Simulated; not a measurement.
# Which axis? Three views of O₂

O₂ (space group R3̄m, No. 166); a = 3.910 Å and c = 11.993 Å. The picture shows the structure after relaxing cell and atoms with PBEsol.

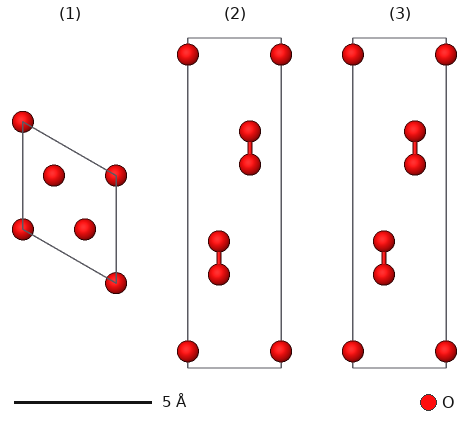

**Which panel looks down c?** Panel (1). Down c the outline of a hexagonal cell is a rhombus with angles of 60° and 120°, 3.91 Å on a side. The other two show rectangles of 3.39 by 11.99 Å, since a and b make an angle of 120° and so one of them is seen foreshortened.

Atoms that lie behind one another merge in such a view: the 12 balls drawn show at 8 places down a, 8 places down b and 6 places down c.

The run (cell relaxation, PBEsol, spin-polarised, O, 2 atoms, k-mesh 9×9×9, cutoff 1142.9 eV) took 1.9 min on 4 threads of Arm Neoverse V1, shared host.
